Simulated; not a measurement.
# TaTiC$_{2}$ (interface cell): what the fields show

Input

```
crystal:
  lattice:
    - [3.0358717233, 0.0, 0.0]
    - [-1.5179358617, 2.629142035, 0.0]
    - [12.1407198331, 7.0094478638, 20.4277993597]
  atoms:
    - { symbol: C, position: [0.2028220148, 0.6014110074, 0.0244764495] }
    - { symbol: Ti, position: [0.2126466477, 0.1063233239, 0.0851481557] }
    - { symbol: C, position: [0.2224712807, 0.6112356403, 0.1458198619] }
    - { symbol: Ti, position: [0.2322959136, 0.1161479568, 0.2064915681] }
    - { symbol: C, position: [0.2421205466, 0.6210602733, 0.2671632743] }
    - { symbol: Ti, position: [0.2519451795, 0.1259725898, 0.3278349805] }
    - { symbol: C, position: [0.2617698125, 0.6308849062, 0.3885066867] }
    - { symbol: Ti, position: [0.2715944454, 0.1357972227, 0.4491783929] }
    - { symbol: C, position: [0.2715944454, 0.6357972227, 0.5116783929] }
    - { symbol: Ta, position: [0.2617698125, 0.1308849062, 0.5760066867] }
    - { symbol: C, position: [0.2519451795, 0.6259725898, 0.6403349805] }
    - { symbol: Ta, position: [0.2421205466, 0.1210602733, 0.7046632743] }
    - { symbol: C, position: [0.2322959136, 0.6161479568, 0.7689915681] }
    - { symbol: Ta, position: [0.2224712807, 0.1112356403, 0.8333198619] }
    - { symbol: C, position: [0.2126466477, 0.6063233238, 0.8976481557] }
    - { symbol: Ta, position: [0.2028220148, 0.1014110074, 0.9619764495] }
basis:
  ecutwfc: 420
kpoints:
  mp_grid: { grid: [12, 12, 2] }
hamiltonian:
  xc: pbesol
scf:
  occupations: { method: gaussian, width: 0.1 }
output:
  forces: true
  stress: true
  eigenvalues: true
  populations: true
  write_density: true
  write_potential: true
  elf: true
  volumetric_format: npy
relax:
  adjacent_minimum: "off"
  f_tol: 0.02
  max_steps: 70
  cell: { fix: [a, b, gamma], stress_tol: 0.15 }
```

Command:

```sh
dft run input.yaml --threads 2 --pin off --max-ram 5120MiB --backend cpu --events-out ev --progress --plain --runs-dir out
```

The fields are those of the run's last geometry, not of the input's.

Computed pressure about 9 GPa in this cell; computed without spin polarisation.

Level of theory: DFT PBEsol, scalar-relativistic, plane waves, PAW.

Core electrons are frozen (PAW), and the valence fields are smoothed inside the atomic spheres.

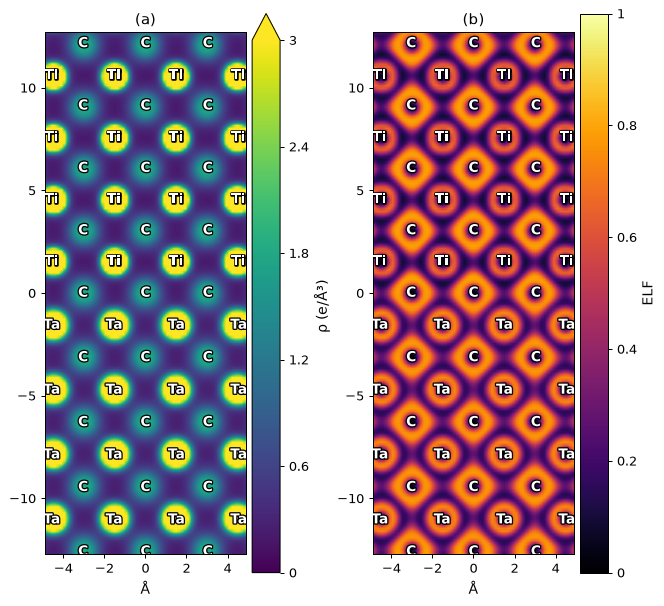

Figure 1. (a) valence pseudo-density; (b) electron localisation function on the (100) plane of the calculation cell.

**What do the fields say about this system?**

Atoms in the plane: C, Ti and Ta.
Ti–C (2.13 Å): ρ at the midpoint is about 0.54 e/Å³; the ELF peaks at about 0.80 in the valence shell of C, 0.7 Å from its nucleus, and is about 0.30 at the midpoint.
Ta–C (2.18 Å): ρ is about 0.65 e/Å³ halfway; the ELF peaks at about 0.75 in the valence shell of C, 0.7 Å from its nucleus, and is about 0.25 at the midpoint.
Ta–Ta (3.04 Å): ρ at the midpoint is about 0.27 e/Å³; the ELF is about 0.25 at the midpoint (no shared electron pair shows on this line).
Between the atoms the lowest density in this plane is 0.21 e/Å³.
The features right at Ti and Ta lie inside the PAW spheres, where the map follows smoothed inner orbitals and isn't to be read closely.

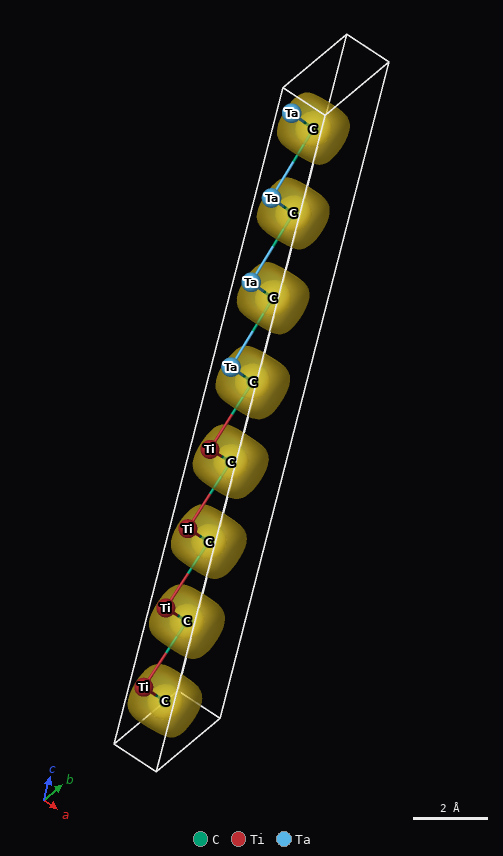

Figure 2. Isosurface of the electron localisation function at 0.65 (yellow), seen slightly off an axis. Only the valence region is drawn (cores and ρ < 0.01 e/Å³ removed). Sticks mark near contacts.

**Describe the localisation domains.**

The surface consists of eight regions wrapped around C (the valence shell of each), counted in one cell of 16 atoms. Regions shared between cells count once.

**Metal or insulator at this level of theory?**

It is gapless in this calculation (a metal or semimetal).

Timing: the PBEsol cell relaxation behind this (16 atoms in its input) needed 4.2 min (wall time) on 2 threads of Intel Xeon Platinum 8259CL (Skylake/Cascade Lake), with a peak memory of 1.2 GiB. The host was shared with other jobs. The program was a development build.
